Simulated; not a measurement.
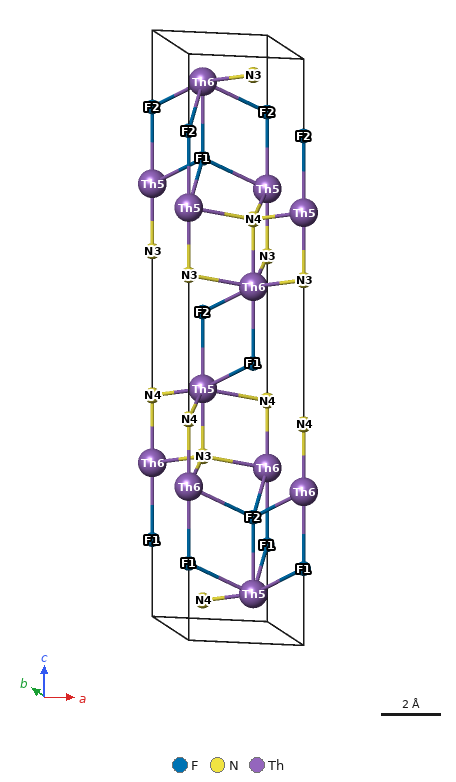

Fig. 1: The input geometry (ball-and-stick view of the cell 3 times as large as that of the calculation, set on its symmetry axes, seen slightly off an axis; atoms are numbered from 1 in the order of the input).

# ThNF: geometry relaxation

- system: ThNF (6 atoms in the cell)
- method: DFT PBE, scalar-relativistic, plane waves, PAW, no spin polarisation

The structure derives from a Materials Project entry. Figures and captions count atoms from 1; the log counts them from 0 in places.

### Input
```yaml
crystal:
  lattice:
    - [2.0076929843, 1.1591420849, 6.8378415935]
    - [-2.0076929843, 1.1591420849, 6.8378415935]
    - [0.0, -2.3182841698, 6.8378415935]
  atoms:
    - { symbol: F, position: [0.1310680925, 0.1310680925, 0.1310680925] }
    - { symbol: F, position: [0.8689319075, 0.8689319075, 0.8689319075] }
    - { symbol: "N", position: [0.6229961046, 0.6229961046, 0.6229961046] }
    - { symbol: "N", position: [0.3770038954, 0.3770038954, 0.3770038954] }
    - { symbol: Th, position: [0.7379915476, 0.7379915476, 0.7379915476] }
    - { symbol: Th, position: [0.2620084524, 0.2620084524, 0.2620084524] }
basis:
  ecutwfc: 420
  ecutrho_ratio: 4
kpoints:
  mp_grid: { grid: [6, 6, 6] }
hamiltonian:
  xc: pbe
scf:
  occupations: { method: gaussian, width: 0.05 }
output:
  forces: true
  stress: true
  eigenvalues: true
relax:
  f_tol: 0.01
  max_steps: 40
  cell: { stress_tol: 0.1, fix: [volume] }
```

Run on 8 threads of Arm Neoverse V2, 24 GiB of memory available, shared host.

Launched with:
```bash
dft run input.yaml --threads 8 --pin off --max-ram 12288MiB --backend cpu --events-out ev --progress --plain --runs-dir out
```

### Output
```
basis.fft_grid_basis auto: the FFT boxes are laid along the combinations [[1, 0, -1], [0, 1, -1], [0, 0, 1]] of the cell's own vectors, 4.015, 4.015 and 7.220 Å long. The dense box has 27×27×50 points. Along the cell's own vectors, as sized, it would have 50×50×50, 3.43 times as many. Of the 12 symmetry operations that the crystal satisfies within crystal.symmetry.tolerance (time reversal apart; of a slab, those that keep its plane) the dense box along the cell's own vectors carries 12, and the one as laid loses 8 of those. basis.fft_grid_basis: typed keeps the cell's own vectors: state it where this run's energies or levels are differenced outside the engine with another run's, or held beside a run that keeps those vectors.
Engine: dft, aarch64-unknown-linux-gnu
Pseudopotentials: kind: paw
Pseudopotential: F, paw, valence charge 7, recommended cutoff 420 eV (normal), F.paw
Pseudopotential: N, paw, valence charge 5, recommended cutoff 420 eV (normal), N.paw
Pseudopotential: Th, paw, valence charge 12, recommended cutoff 420 eV (normal), Th.paw
Functional definition: PBE
  parameter kappa = 0.804
  parameter beta = 0.06672455060314922
  exchange = pbe_x(kappa = kappa, mu = beta*pi^2/3)
  correlation = pbe_c(beta = beta)
Crystal: 6 atoms, lattice volume = 95.478 Å³
Basis set: ecut = 420 eV, 1883 PW (Γ), FFT grids on a1−a3, a2−a3, a3, exchange–correlation on 54×54×100 points (8 copies of the dense FFT grid, shifted against one another)
Bands: 30, of which v1, the nominal top of the filled ones, is band 24 counted from 1 (23 counted from 0)
Symmetry: 12 space group operations
Space group: R-3m (ITA 166), of the structure as read, at distance tolerance 4.6e-5 Å
k-points: 32 of 216
Non-local potential: F, projectors of the file, l = 0: 2, l = 1: 2, l = 2: 1
Non-local potential: N, projectors of the file, l = 0: 2, l = 1: 2, l = 2: 1
Non-local potential: Th, projectors of the file, l = 0: 3, l = 1: 2, l = 2: 2, l = 3: 3
PAW form: soft (Blöchl's): semilocal exchange-correlation on the pseudo side does not see the compensation charge
PAW one-centre angular grid: F, 110 points (default); XC on 64 Gauss nodes
PAW one-centre angular grid: N, 110 points (default); XC on 64 Gauss nodes
PAW one-centre angular grid: Th, 590 points (default); XC on 64 Gauss nodes
Initial density: superposition of atomic densities (neutral atoms: chi_scale 0, normalization atom), corrected by the library's trained network
Initial wavefunctions: pseudopotential atomic-orbital guess
Functional: x = pbe(κ = 0.804, μ = 0.2195149727645171), c = pbe(β = 0.06672455060314922)
SCF iter   1: F=—  HF=-28863.468849 eV  |F-HF|=—  |Δ(HF+E_count)|=         —  Δρ=3.39e-3  dr2=1.05e-2  ethr=1.77e-3  ⟨swp⟩=5.3  Hψ=4295  notcnv=0
preconditioner: auto → Resta (q_TF=auto, 2.433 Å⁻¹)  ε∞=4.6  [insulator: Δε(μ)=2.280 eV  Ē_g=13.221 eV  σ=0.050 eV  W_gap=1.00  n_scr=28 (ndim 8)  ℏωp=25.2 eV  f_vac=0.036  D(μ)=0.00/eV (n_scr^D=0)  ε∞_Penn≈4.6]
SCF iter   2: F=—  HF=-28863.471323 eV  |F-HF|=—  |Δ(HF+E_count)|=   2.47e-3  Δρ=1.85e-3  dr2=2.84e-3  ethr=2.19e-5  ⟨swp⟩=2.2  Hψ=2049  notcnv=0  defer=14
SCF iter   3: F=—  HF=-28863.472850 eV  |F-HF|=—  |Δ(HF+E_count)|=   1.53e-3  Δρ=5.92e-4  dr2=3.45e-4  ethr=5.91e-6  ⟨swp⟩=2.0  Hψ=1589  notcnv=0  defer=14
SCF iter   4: F=—  HF=-28863.472861 eV  |F-HF|=—  |Δ(HF+E_count)|=   1.09e-5  Δρ=2.18e-4  dr2=6.05e-5  ethr=7.19e-7  ⟨swp⟩=2.0  Hψ=1358  notcnv=0  defer=14
SCF iter   5: F=—  HF=-28863.472926 eV  |F-HF|=—  |Δ(HF+E_count)|=   6.56e-5  Δρ=6.66e-5  dr2=5.21e-6  ethr=1.26e-7  ⟨swp⟩=2.0  Hψ=1330  notcnv=0  defer=16
SCF iter   6: F=—  HF=-28863.472932 eV  |F-HF|=—  |Δ(HF+E_count)|=   5.37e-6  Δρ=6.10e-5  dr2=2.53e-6  ethr=1.09e-8  ⟨swp⟩=2.0  Hψ=1604  notcnv=0  defer=18
SCF iter   7: F=-28863.472932 eV  HF=-28863.472931 eV  |F-HF|=1.45e-7  |Δ(HF+E_count)|=   1.22e-7  Δρ=1.00e-5  dr2=8.53e-8  ethr=2.08e-10  ⟨swp⟩=12.2  Hψ=5664  notcnv=0
SCF 1 converged in 7 iterations: F = -28863.472932 eV  dr2 = 8.53e-8
  greatest PAW one-centre occupation: 0.979 electrons in one spin orbital (limit 2), on the Th atom at site 5 (counted from 0), in its partial waves of l = 0
relax step   1: F+E_penalty+E_count = -28863.47293162 eV  Δ(F+E_penalty+E_count) = +0.000e0 eV  max|allowed force component| = 6.346e-3 eV/Å  Δτ_max = 0.0000 Å  P = -0.137 GPa  Ω = 95.478 Å³  fix = [volume]  reactions: volume -0.137 GPa  (7 SCF iters, dr2 threshold 1.00e-7 eV, accepted)
Initial density: handed on by an earlier stage of this run
Initial wavefunctions: pseudopotential atomic-orbital guess (no wavefunctions were taken with the density)
iter 1 solved again at ethr=5.01e-9 eV; its pass at ethr=3.10e-3 eV (dr2=2.40e-6 eV) is discarded
SCF iter   1: F=—  HF=-28863.472895 eV  |F-HF|=—  |Δ(HF+E_count)|=         —  Δρ=1.08e-5  dr2=9.06e-8  ethr=5.01e-9  ⟨swp⟩=5.7  Hψ=8167  notcnv=0
preconditioner: auto → Resta (q_TF=auto, 2.433 Å⁻¹)  ε∞=4.6  [insulator: Δε(μ)=2.269 eV  Ē_g=13.214 eV  σ=0.050 eV  W_gap=1.00  n_scr=28 (ndim 8)  ℏωp=25.2 eV  f_vac=0.035  D(μ)=0.00/eV (n_scr^D=0)  ε∞_Penn≈4.6]
SCF iter   2: F=—  HF=-28863.472932 eV  |F-HF|=—  |Δ(HF+E_count)|=   3.69e-5  Δρ=6.27e-6  dr2=4.32e-8  ethr=1.89e-10  ⟨swp⟩=2.0  Hψ=1729  notcnv=0
SCF iter   3: F=—  HF=-28863.472932 eV  |F-HF|=—  |Δ(HF+E_count)|=   7.29e-8  Δρ=4.43e-6  dr2=1.57e-8  ethr=9.00e-11  ⟨swp⟩=2.0  Hψ=1347  notcnv=0
SCF iter   4: F=—  HF=-28863.472932 eV  |F-HF|=—  |Δ(HF+E_count)|=   1.48e-8  Δρ=1.64e-6  dr2=1.55e-9  ethr=3.26e-11  ⟨swp⟩=2.0  Hψ=1664  notcnv=0
SCF iter   5: F=—  HF=-28863.472932 eV  |F-HF|=—  |Δ(HF+E_count)|=   1.56e-9  Δρ=8.52e-7  dr2=4.46e-10  ethr=3.22e-12  ⟨swp⟩=2.0  Hψ=1404  notcnv=0
SCF iter   6: F=—  HF=-28863.472932 eV  |F-HF|=—  |Δ(HF+E_count)|=  7.17e-10  Δρ=5.40e-7  dr2=2.67e-10  ethr=1.00e-12  ⟨swp⟩=8.7  Hψ=4314  notcnv=0
SCF iter   7: F=-28863.472932 eV  HF=-28863.472932 eV  |F-HF|=3.64e-12  |Δ(HF+E_count)|=  2.18e-11  Δρ=9.31e-8  dr2=5.05e-12  ethr=1.00e-12  ⟨swp⟩=4.8  Hψ=3158  notcnv=0
SCF 2 converged in 7 iterations: F = -28863.472932 eV  dr2 = 5.05e-12
relax step   2: F+E_penalty+E_count = -28863.47293165 eV  Δ(F+E_penalty+E_count) = -2.921e-8 eV  max|allowed force component| = 6.325e-3 eV/Å  Δτ_max = 0.0000 Å  P = -0.137 GPa  Ω = 95.478 Å³  fix = [volume]  reactions: volume -0.137 GPa  stress off target by 2.45e-2 GPa on what of the cell is left free  SCF on the basis re-selected at this cell (its energy is not comparable with the rows above)  (7 SCF iters)
```

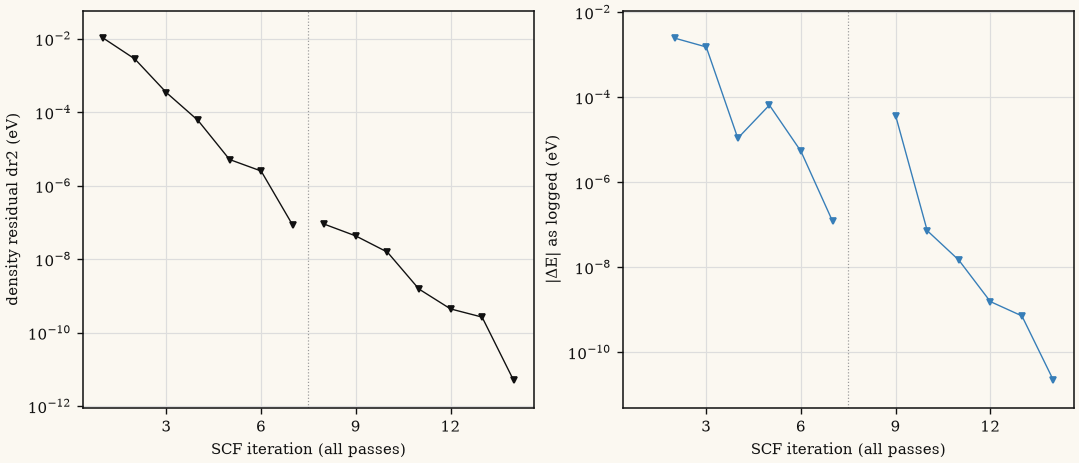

Fig. 2: Convergence of the self-consistent field: density residual dr2 and size of the energy change against the SCF iteration. The dotted lines part the SCF passes of the relaxation: geometry steps, rejected trials and re-solves on a re-selected basis. The passes take 7 and 7 iterations.

```
basis re-selected at this cell: Δ(F+E_penalty+E_count) = -2.921e-8 eV, ΔP = -0.000 GPa vs the last step (what re-selecting the basis moved, of the pressure what is left beyond the Pulay correction that the steps carried, after the strain that the cell walked since its last selection, with what the two solves' SCF thresholds leave and, on support functions, any second-order correction that the steps lacked; it is no measure of the basis error at this ecutwfc). This SCF's stress stands 2.45e-2 GPa from its target on what of the cell is left free (relax.cell.stress_tol is 1.00e-1 GPa) and its largest allowed force component is 6.32e-3 eV/Å (relax.f_tol is 1.00e-2 eV/Å): within both
SCF converged after 7 iterations
Free energy (F): -28863.472932 eV
Harris-Foulkes:  -28863.472932 eV  (|F-HF|=3.64e-12)
Internal energy: -28863.472932 eV  (E = F + TS)
E sigma→0 (E₀):  -28863.472932 eV
Fermi energy:    13.032751 eV
--- Per-component energies (eV) ---
  E_band       = -6.694117
  E_kinetic    = 1130.243620
  E_local      = -2201.799700  (includes V_loc(G=0)·N_el)
  E_nonlocal   = 555.671723
  E_hartree    = 744.171319
  E_xc         = -1060.759724
  E_vxc        = -716.317273  (∫ρ·V_xc dr)
  E_paw        = -24752.391156  (= ΣΔE_a)
  E_vpaw       = -262.839431  (= ΣTr[D̂ρ^β])
  E_aug_tail   = 0.004308  (compensation charges beyond the density's cutoff)
  E_ewald      = -3278.613323
  E_smearing   = -0.000000  (= −TS)
  E_closure    = 0.000000  (closes the sum)
  Σ components = -28863.472932   (vs F -28863.472932, Δ=0.00e0)
--- Forces (eV/Å), atoms counted from 1 ---
  atom   1  F     -0.00000000    -0.00000000    -0.00188478
  atom   2  F      0.00000000     0.00000000     0.00188478
  atom   3  N      0.00000000    -0.00000000     0.00632461
  atom   4  N      0.00000000     0.00000000    -0.00632461
  atom   5  Th     0.00000000     0.00000000    -0.00051554
  atom   6  Th     0.00000000    -0.00000000     0.00051554
  max |Σ_I F_I| component: 2.31e-18 eV/Å
--- Stress (GPa, compression-positive) ---
       -0.124804       0.000000       0.000000
        0.000000      -0.124804      -0.000000
        0.000000      -0.000000      -0.161604
  P = ⅓ Tr σ = -0.1371 GPa (-1.371 kbar)
--- Band table (eV; the first three rows and the last of 32) ---
  k-point 0: bands = ["-26.1582", "-26.0590", "-12.3897", "-11.9041", "-5.3205", "-4.0721", "-4.0721", "-3.8497", "-3.8222", "-3.8222", "-0.5021", "0.5835", "5.4445", "5.6816", "5.6816", "6.3881", "6.3881", "6.5058", "9.6508", "9.6508", "9.6934", "9.6934", "9.9957", "10.8312", "14.2009", "15.5780", "15.6470", "15.6470", "15.6797", "15.8744"]
  k-point 1: bands = ["-26.1387", "-26.0517", "-12.3737", "-11.9511", "-5.4689", "-4.5529", "-4.1457", "-3.9293", "-3.8906", "-3.8090", "-0.0226", "0.8057", "5.5237", "5.7449", "5.8568", "6.4044", "6.5321", "6.5902", "9.3328", "9.7152", "9.7595", "10.0000", "10.0142", "10.8435", "14.5582", "15.4881", "15.5138", "15.6870", "15.7185", "15.8337"]
  k-point 2: bands = ["-26.0956", "-26.0411", "-12.3293", "-12.0605", "-5.7052", "-5.2667", "-4.2861", "-4.1178", "-4.0231", "-3.7992", "0.7162", "1.1834", "5.7983", "5.8571", "5.8886", "6.5596", "6.6705", "6.7638", "9.0739", "9.8547", "9.9886", "10.2997", "10.6992", "10.9400", "14.5929", "15.3732", "15.4989", "15.6385", "15.8043", "15.9117"]
  k-point 31: bands = ["-26.1467", "-26.0709", "-12.3810", "-11.9043", "-5.4596", "-4.0411", "-4.0411", "-3.8565", "-3.8565", "-3.6375", "-0.5451", "0.4420", "5.6957", "5.7862", "5.7862", "6.3131", "6.3131", "6.6312", "9.6103", "9.6103", "9.6570", "9.6570", "9.7098", "10.4793", "14.4741", "15.5595", "15.6496", "15.6496", "15.7629", "15.7629"]
--- Relaxed structure (1 steps of the walk, 1 accepted, 1 SCFs on fresh bases) ---
  F+E_penalty+E_count = -28863.47293165 eV   max|allowed force component| = 6.325e-3 eV/Å   (the final SCF, on the basis selected at the relaxed cell)
  cell:  # Å, volume = 95.4782 Å³
    - [2.0076929842690587, 1.1591420849178642, 6.8378415935]
    - [-2.0076929842690587, 1.1591420849178642, 6.8378415935]
    - [0.0, -2.3182841698357284, 6.8378415935]
  atoms:
    - { symbol: F, position: [0.13106809250000004, 0.13106809250000004, 0.13106809250000004] }
    - { symbol: F, position: [0.8689319075000002, 0.8689319075000002, 0.8689319075000002] }
    - { symbol: N, position: [0.6229961046, 0.6229961046, 0.6229961046] }
    - { symbol: N, position: [0.3770038954, 0.3770038954, 0.3770038954] }
    - { symbol: Th, position: [0.7379915476000001, 0.7379915476000001, 0.7379915476000001] }
    - { symbol: Th, position: [0.2620084524, 0.2620084524, 0.2620084524] }
```

### Trajectory as extended XYZ (Å, eV, eV/Å), 2 frames, from step=1 to step=2
```
6
Lattice="2.0077 1.1591 6.8378 -2.0077 1.1591 6.8378 0.0000 -2.3183 6.8378" Properties=species:S:1:pos:R:3:forces:R:3 step=1 energy=-28863.47293 pressure_GPa=-0.14
F     0.0000    0.0000    2.6887    0.0000   0.0000  -0.0019
F     0.0000    0.0000   17.8249    0.0000   0.0000   0.0019
N     0.0000    0.0000   12.7798    0.0000   0.0000   0.0063
N     0.0000    0.0000    7.7337    0.0000   0.0000  -0.0063
Th    0.0000    0.0000   15.1388    0.0000   0.0000  -0.0006
Th    0.0000    0.0000    5.3747    0.0000   0.0000   0.0006
6
Lattice="2.0077 1.1591 6.8378 -2.0077 1.1591 6.8378 0.0000 -2.3183 6.8378" Properties=species:S:1:pos:R:3:forces:R:3 step=2 energy=-28863.47293 pressure_GPa=-0.14
F     0.0000    0.0000    2.6887    0.0000   0.0000  -0.0019
F     0.0000    0.0000   17.8249    0.0000   0.0000   0.0019
N     0.0000    0.0000   12.7798    0.0000   0.0000   0.0063
N     0.0000    0.0000    7.7337    0.0000   0.0000  -0.0063
Th    0.0000    0.0000   15.1388    0.0000   0.0000  -0.0005
Th    0.0000    0.0000    5.3747    0.0000   0.0000   0.0005
```

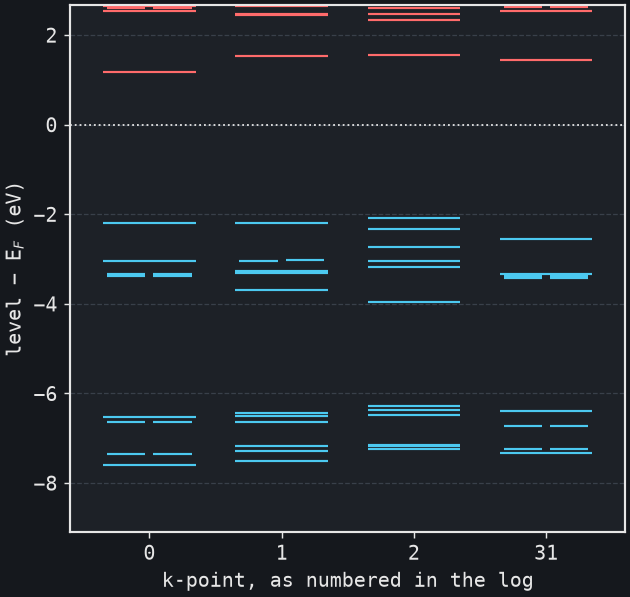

Fig. 3: Kohn–Sham levels near the Fermi level (dotted) at the few k-points that the log prints; levels within 0.02 eV of each other stand side by side. Among these points the highest filled and lowest empty levels are 3.26 eV apart; the gap on the full mesh, 2.27 eV, has an edge at a point that isn't printed.

### Key numbers

| quantity | value |
| --- | --- |
| outcome | converged |
| space group (tolerance 0.01 Å) | R-3m (166) |
| electrons treated | 48 |
| free energy | −28863.4729 eV |
| Fermi energy | 13.033 eV |
| gap on the k-point mesh | 2.27 eV |
| pressure | −0.14 GPa |
| final volume | 95.48 Å³ |
| largest force (length of the vector) at the end | 0.006 eV/Å |
| final cell | a = 7.220 Å, b = 7.220 Å, c = 7.220 Å, α = 32.29°, β = 32.29°, γ = 32.29° |
| wall time | 1.8 s (CPU time 12 s) |
| peak memory | 0.54 GiB |

### Remarks

Spin–orbit coupling is left out, which matters for Th.
